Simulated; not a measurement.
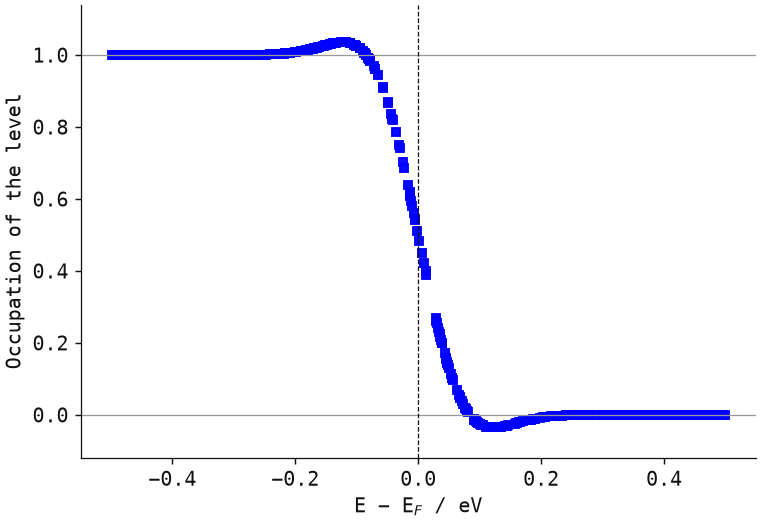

Occupations of the one-electron levels of the k mesh against their energy, from a run on Mn$_{3}$Re, space group Fm-3m (No. 225), 8 atoms in the cell, with the program.

### Name the smearing function and its width.

Methfessel-Paxton smearing with a width of 0.1 eV. The occupations overshoot on both sides, up to 1.035 below the Fermi level and down to −0.035 above it; for the first-order scheme these extremes (±0.035) lie 1.22 widths, here 0.12 eV, from the Fermi level.

Run time: the run behind this (8 atoms in its input) took 2.1 min (wall time) on one thread of Arm Neoverse V2. The host was shared with other jobs. The program was a development build.
